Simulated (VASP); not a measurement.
# Core-hole spectrum of SnP, part 2 of 2

Aim: an X-ray absorption edge of SnP by the supercell core-hole method. The cell has space group I4mm. The start is a cell from a database of measured crystal structures.

VASP 6.6.1, plane waves and PAW; the level of theory is named at each step.

Still holding for the runs below: The k-mesh is coarse for a metal.

So far. Step 3 (K edge, Wyckoff site P a, full hole, excited electron …): The smoothed xx curve reaches a tenth of its top at about 2091 eV.

## (4) K edge, Wyckoff site P a, no hole

This step: supercell core-hole method, LDA, no hole; plane waves and PAW (P, Sn_d, P) (VASP 6.6.1).

With CLZ = 0 the final states feel no hole, which shows what the hole does. NBANDS covers the range above the edge.

The input, INCAR:

```
SYSTEM = SnP
PREC = Accurate
ENCUT = 400
EDIFF = 1E-06
NELM = 100
ISMEAR = 0
SIGMA = 0.05
LREAL = .FALSE.
ALGO = Normal
GGA = CA
NBANDS = 144
LWAVE = .FALSE.
LCHARG = .FALSE.
KPAR = 4
ICORELEVEL = 2
CLNT = 1
CLN = 1
CLL = 0
CLZ = 0
CH_LSPEC = .TRUE.
CH_NEDOS = 1500
CH_SIGMA = 1
```

The input, POSCAR:

```
SnP
1.0
    3.8310000000     -3.8310000000      0.0000000000
   -3.8310000000     -3.8310000000      0.0000000000
    0.0000000000      3.8310000000     -5.9630000000
P Sn P
1 4 3
Direct
    0.0360000000      0.5360000000      0.0720000000
    0.2500000000      0.7500000000      0.5000000000
    0.5000000000      0.5000000000      0.0000000000
    0.7500000000      0.2500000000      0.5000000000
    0.0000000000      0.0000000000      0.0000000000
    0.2860000000      0.2860000000      0.5720000000
    0.5360000000      0.0360000000      0.0720000000
    0.7860000000      0.7860000000      0.5720000000
```

The input, KPOINTS:

```
Automatic mesh
0
Gamma
4 4 3
0 0 0
```

The projector-augmented-wave data sets are P, Sn_d and P (PBE family, release 64).

The run is started by

```console
> mpirun -np 8 vasp_std
```

Log:

```text
[banner, memory and clock lines left out]
running    8 mpi-ranks, on    1 nodes
 distrk:  each k-point on    2 cores,    4 groups
 distr:  one band on    1 cores,    2 groups

 POSCAR found type information on POSCAR P SnP
 POSCAR found :  3 types and       8 ions
 [... a notice as in an earlier step ...]

 [... a notice as in an earlier step ...]

 LDA part: xc-table for (Slater(with rela. corr.)+CA(PZ))
 , standard interpolation
 [... a notice as in an earlier step ...]

 POSCAR, INCAR and KPOINTS ok, starting setup
 FFT: planning ... GRIDC
 FFT: planning ... GRID_SOFT
 FFT: planning ... GRID
 WAVECAR not read
 entering main loop
       N       E                     dE             d eps       ncg     rms          rms(c)
DAV:   1     0.705020558646E+03    0.70502E+03   -0.17616E+04  6200   0.611E+02
DAV:   2     0.873796711817E+02   -0.61764E+03   -0.54611E+03  4920   0.228E+02
DAV:   3    -0.369982848967E+02   -0.12438E+03   -0.11994E+03  5576   0.733E+01
DAV:   4    -0.432724960124E+02   -0.62742E+01   -0.62470E+01  5768   0.173E+01
DAV:   5    -0.433876031607E+02   -0.11511E+00   -0.11507E+00  6184   0.245E+00    0.701E+00
DAV:   6    -0.425868100916E+02    0.80079E+00   -0.16328E-01  7392   0.289E+00    0.415E+00
DAV:   7    -0.425183930098E+02    0.68417E-01   -0.11925E-01  7344   0.894E-01    0.151E+00
DAV:   8    -0.425082167396E+02    0.10176E-01   -0.17753E-02  6232   0.354E-01    0.273E-01
DAV:   9    -0.425080844324E+02    0.13231E-03   -0.16088E-03  5840   0.754E-02    0.109E-01
DAV:  10    -0.425080991791E+02   -0.14747E-04   -0.12267E-04  7464   0.209E-02    0.359E-02
DAV:  11    -0.425081007699E+02   -0.15908E-05   -0.19021E-05  6256   0.162E-02    0.553E-03
DAV:  12    -0.425081003896E+02    0.38038E-06   -0.10723E-06  5256   0.241E-03
   1 F= -.42508100E+02 E0= -.42504724E+02  d E =-.675299E-02
 Starting Core_Hole_Spec
 Ending Core_Hole_Spec
```

The job ended after 22 s (8 MPI ranks of Intel Xeon Platinum 8559C (Emerald Rapids), shared host; peak memory 1.8 GiB).

Parts of OUTCAR (step 4):

```text
 Found     17 irreducible k-points:

   NELECT =      76.0000    total number of electrons

 the core state eigenenergies are
   1-  1s  -2070.4028  2s   -160.5963  2p   -111.0680
   2-  1s -28995.4984  2s  -4366.9743  2p  -3918.5991  3s   -833.1150  3p   -686.6632
       3d   -461.3869  4s   -121.8708  4p    -77.6307
   3-  1s -28995.4984  2s  -4366.9743  2p  -3918.5991  3s   -833.1150  3p   -686.6632
       3d   -461.3869  4s   -121.8708  4p    -77.6307
   4-  1s -28995.4984  2s  -4366.9743  2p  -3918.5991  3s   -833.1150  3p   -686.6632
       3d   -461.3869  4s   -121.8708  4p    -77.6307
   5-  1s -28995.4984  2s  -4366.9743  2p  -3918.5991  3s   -833.1150  3p   -686.6632
       3d   -461.3869  4s   -121.8708  4p    -77.6307
   6-  1s  -2070.4028  2s   -160.5962  2p   -111.0679
   7-  1s  -2070.4028  2s   -160.5963  2p   -111.0680
   8-  1s  -2070.4028  2s   -160.5962  2p   -111.0679

 E-fermi :   7.7981

 k-point     1 :       0.0000    0.0000    0.0000
  band No.  band energies     occupation
    ...
     36       6.1891      2.00000
     37       6.1891      2.00000
     38       6.5437      2.00000
     39       7.2045      2.00000
     40       7.2045      2.00000
     41      10.3343      0.00000
     42      10.3343      0.00000
     43      10.4169      0.00000
     44      11.7448      0.00000
     45      12.2179      0.00000
    ...

 k-point     2 :       0.2500    0.0000    0.0000
  band No.  band energies     occupation
    ...
     35       5.5784      2.00000
     36       6.2131      2.00000
     37       6.2638      2.00000
     38       6.8947      2.00000
     39       6.9147      2.00000
     40       8.4432      0.00000
     41      10.1366      0.00000
     42      10.7355      0.00000
     43      10.8905      0.00000
     44      11.3821      0.00000
    ...

  Total       -1.4276408     -1.4276408     -0.6055983     -0.0000000      0.0000000      0.0000000
  in kB      -13.0680391    -13.0680391     -5.5433983     -0.0000000      0.0000000      0.0000000
  external PRESSURE =     -10.5598255 kB  Pullay stress =       0.0000000 kB

 POSITION                                       TOTAL-FORCE (eV/Angst)
 -----------------------------------------------------------------------------------
     -1.91550     -1.91550     -0.42934         0.000000     -0.000000      0.365125
     -1.91550     -1.91550     -2.98150         0.000000      0.000000     -0.365137
      0.00000     -3.83100      0.00000        -0.000000      0.000000     -0.365108
      1.91550     -1.91550     -2.98150         0.000000     -0.000000     -0.365138
      0.00000      0.00000      0.00000         0.000000     -0.000000     -0.365108
      0.00000      0.00000     -3.41084         0.000000      0.000000      0.365121
      1.91550     -1.91550     -0.42934         0.000000      0.000000      0.365126
      0.00000     -3.83100     -3.41084        -0.000000     -0.000000      0.365121
 -----------------------------------------------------------------------------------
    total drift:                                0.000000     -0.000011      0.000639

  FREE ENERGIE OF THE ION-ELECTRON SYSTEM (eV)
  ---------------------------------------------------
  free  energy   TOTEN  =       -42.5081003896 eV

  energy  without entropy=      -42.5013474009  energy(sigma->0) =      -42.50472390

[... 9 parts as in an earlier step ...]

[... 4 further parts left out ...]
```

This step gave:

```
free energy (TOTEN)     : -42.51 eV
energy at zero smearing : -42.50 eV
Fermi energy            : 7.798 eV
pressure                : -1.056 GPa
```

The imaginary dielectric function times 10^5 has structure finer than the step of the table below, so its rows give means over 2.5 eV, whole bins alone (the curve runs from 2087 to 2132 eV). Peaks (eV: height): xx 2096.74: 1.47, 2117.30: 0.918, 2123.17: 0.676; zz 2096.18: 1.43, 2103.90: 0.791, 2123.17: 0.832.

Smoothed further by a Gaussian, to a width of roughly 2 to 2.4 eV in all; heights scale with one over the cell volume; the energy axis is the program's own, and the fall at its high end is where NBANDS ends. Table of imaginary dielectric function times 10^5 by photon energy; means over each step:

| photon energy (eV) | xx | zz |
| --- | --- | --- |
| 2090.0 | 0.0747 | 0.0262 |
| 2092.5 | 0.622 | 0.366 |
| 2095.0 | 1.06 | 1.23 |
| 2097.5 | 1.37 | 1.26 |
| 2100.0 | 0.885 | 0.599 |
| 2102.5 | 0.443 | 0.596 |
| 2105.0 | 0.498 | 0.732 |
| 2107.5 | 0.615 | 0.657 |
| 2110.0 | 0.557 | 0.601 |
| 2112.5 | 0.575 | 0.548 |
| 2115.0 | 0.809 | 0.570 |
| 2117.5 | 0.886 | 0.647 |
| 2120.0 | 0.593 | 0.610 |
| 2122.5 | 0.607 | 0.765 |
| 2125.0 | 0.332 | 0.421 |
| 2127.5 | 0.0133 | 0.0177 |
| 2130.0 | 9.1e-6 | 1.8e-5 |

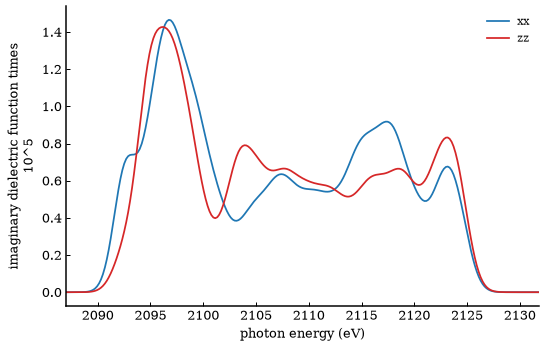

Imaginary dielectric function times 10^5 against photon energy.

The smoothed xx curve reaches a tenth of its top at about 2091 eV.

## (5) Summary

This step: supercell core-hole method, LDA; plane waves and PAW (VASP 6.6.1).

Derived from the runs above.

Core-hole runs:

| site | hole | cost (core minutes) |
| --- | --- | --- |
| P a | full hole, excited electron kept | 3.33 |
| P a | no hole | 2.93 |

## (6) What came out

| Item | Value |
| --- | --- |
| K edge of P a, full hole, excited electron kept | xx reaches a tenth of its top at 2090.6 eV on the program's axis; share within the next 5 eV of the next 20 eV: 29 % |
| K edge of P a, no hole | xx reaches a tenth of its top at 2090.7 eV on the program's axis; share within the next 5 eV of the next 20 eV: 24 % |

**Reading.** The P K edge, for light polarised along x, reaches a tenth of its top at 2090.6 eV on the program's axis. That mark passes over any weaker pre-edge, and only dipole transitions enter. The electron from the core stays in the cell and fills some of the lowest empty states. Whether the program still counts those as final states wasn't checked, so features at and just under the onset are in doubt. Share of the first 20 eV of absorption that lies within 5 eV of the onset: 24 % with no hole and 29 % with full hole, excited electron kept. The hole draws weight to the edge. One site of the element was run (Wyckoff letter a). With 8 atoms and a 4×4×3 mesh the peak shapes still carry the imprint of the mesh, and the holes are close enough to feel one another. The fall at the high end is where NBANDS ends. The other core electrons stay frozen, so neither the program's energy axis nor the change of TOTEN is an excitation energy; spectra are aligned at the onset when set beside measurement. The atoms weren't relaxed and carry forces of up to 0.37 eV/Å at LDA in the cell without a hole, so the numbers belong to the given coordinates, and a relaxation would change them. Not tabulated here, as repeats of values shown or as unfit to read for their mesh, reference level or band range: core levels (K edge).

[Lines on the potential files, build, host, timing and source positions are cut from VASP's logs without a mark.]

[Logs are printed without paths, hosts, clocks, repeated set-up lines and the standing remarks that a program may print on its own settings, such as how far it seeks lower states.]

[Hosts, paths, dates, database ids (printed as entryN), source tags and the programs' standing remarks are cut or masked in the printed files.]
